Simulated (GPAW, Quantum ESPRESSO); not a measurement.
Consider HfPbO3 (Pm-3m).

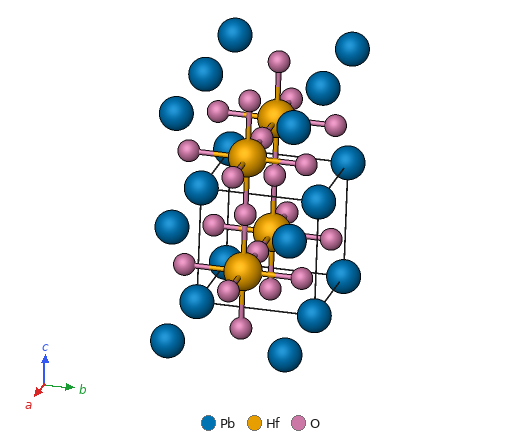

The structure (lead blue, hafnium orange, oxygen pink). 2×1×2 cells are drawn. Some periodic images of atoms are drawn too.

```xyz
5
Lattice="4.1555 0.0000 0.0000 0.0000 4.1555 0.0000 0.0000 0.0000 4.1555" Properties=species:S:1:pos:R:3 pbc="T T T"
Pb    0.0000    0.0000    0.0000
Hf    2.0777    2.0777    2.0777
O     2.0777    2.0777    0.0000
O     2.0777    0.0000    2.0777
O     0.0000    2.0777    2.0777
```

Absorber: atom 3, with 2 Hf at 2.08 Å (linear, site symmetry 4/mmm). Method: Quantum ESPRESSO XSpectra, LDA, full core hole (charged cell), 10-atom cell with 5.9 Å between holes, 6×6×6 k points, dipole transitions, Lorentzian half width 0.3 eV up to 4 eV, rising linearly to 2.5 eV at 25 eV (counted from xe0, 1.0 eV below the zero used here), without spin-orbit coupling.

What does the O K edge look like?

Main maxima up to 24 eV above the zero (height): 1.8 eV (1.84), 3.5 eV (0.97), 9.1 eV (1.89) and 16.1 eV (0.96). A K edge sees empty p states; the first features are O p mixed into the empty d states of the Hf neighbours, and the broad ones above probably into the cations' higher empty bands. The total-energy difference plus the lowest empty eigenvalue puts the zero at 533.51 eV. One term is added: -8.83 eV, since the hole is spin-paired here and a spin-polarised one costs that much less in the free atom (computed apart). The photon energy is then 524.68 eV. The functional and the charged cell's background leave an error in such absolute values: in the free atom LDA prices this hole 4.1 eV below PBE (computed apart), and PBE is itself good to a few eV.

The O K spectrum (energy from the lowest empty level; intensity scaled to a mean of 1 over the first 20 eV; the points at xe0, where the cut of filled states can leave a spike, are interpolated):

```
E (eV)  intensity
  -2.0       0.04
  -0.5       0.11
   1.0       1.19
   2.5       1.21
   4.0       0.92
   5.5       0.52
   7.0       0.95
   8.5       1.66
  10.0       1.56
  11.5       1.05
  13.0       0.81
  14.5       0.83
  16.0       0.96
  17.5       0.84
  19.0       0.65
  20.5       0.55
  22.0       0.53
  23.5       0.57
  25.0       0.63
  26.5       0.70
  28.0       0.79
  29.5       0.90
  31.0       0.94
```

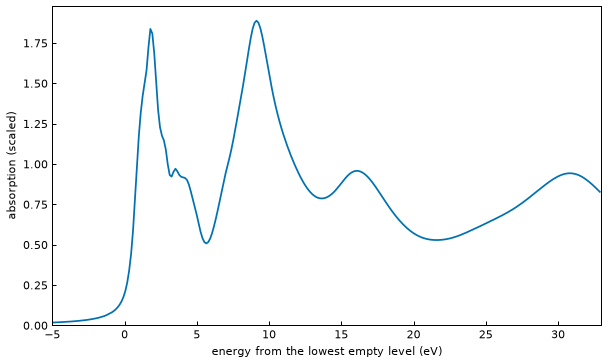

The O K edge.

The holes are only 5.9 Å apart, so the shape is probably not converged with cell size; no larger cell was run here. The structure is a computed Materials Project entry and may be a hypothetical form.

Wall times of the underlying runs (LDA, HfPbO3, cutoff 50 Ry), on shared hosts:

| program | run | atoms | k-mesh | core hole | hardware | wall time |
| --- | --- | --- | --- | --- | --- | --- |
| Quantum ESPRESSO's pw.x | SCF | 5 | 7×7×7 | – | 4 MPI ranks of Arm Neoverse V1 | 26 s |
| Quantum ESPRESSO's pw.x | SCF | 10 | 4×4×4 | FCH | 4 MPI ranks of Arm Neoverse V1 | 67 s |
| Quantum ESPRESSO's xspectra.x | a stored spectrum broadened anew | 10 | 6×6×6 | FCH | 1 thread of Arm Neoverse V1 | 5.6 s |

Each time is that of one step. Some steps read the files of earlier runs, which need not all be listed here.

[Banner, clock and machine lines of the logs are left out without a mark of their own.]

[Logs are printed without paths, hosts, clocks, repeated set-up lines and the standing remarks that a program may print on its own settings, such as how far it seeks lower states.]

[Hosts, paths, dates, database ids (printed as entryN), source tags and the programs' standing remarks are cut or masked in the printed files.]

[Lists of maxima count a maximum above −3 eV only where it reaches 4 % of the highest in the window and stands out from its surroundings by 2 % of it (1.5 % where it reaches 55 %); shoulders and weaker maxima are passed over, and of the rest the first, up to two pre-edge ones and the few strongest are named.]

[This study's Quantum ESPRESSO runs used version 7.5.]
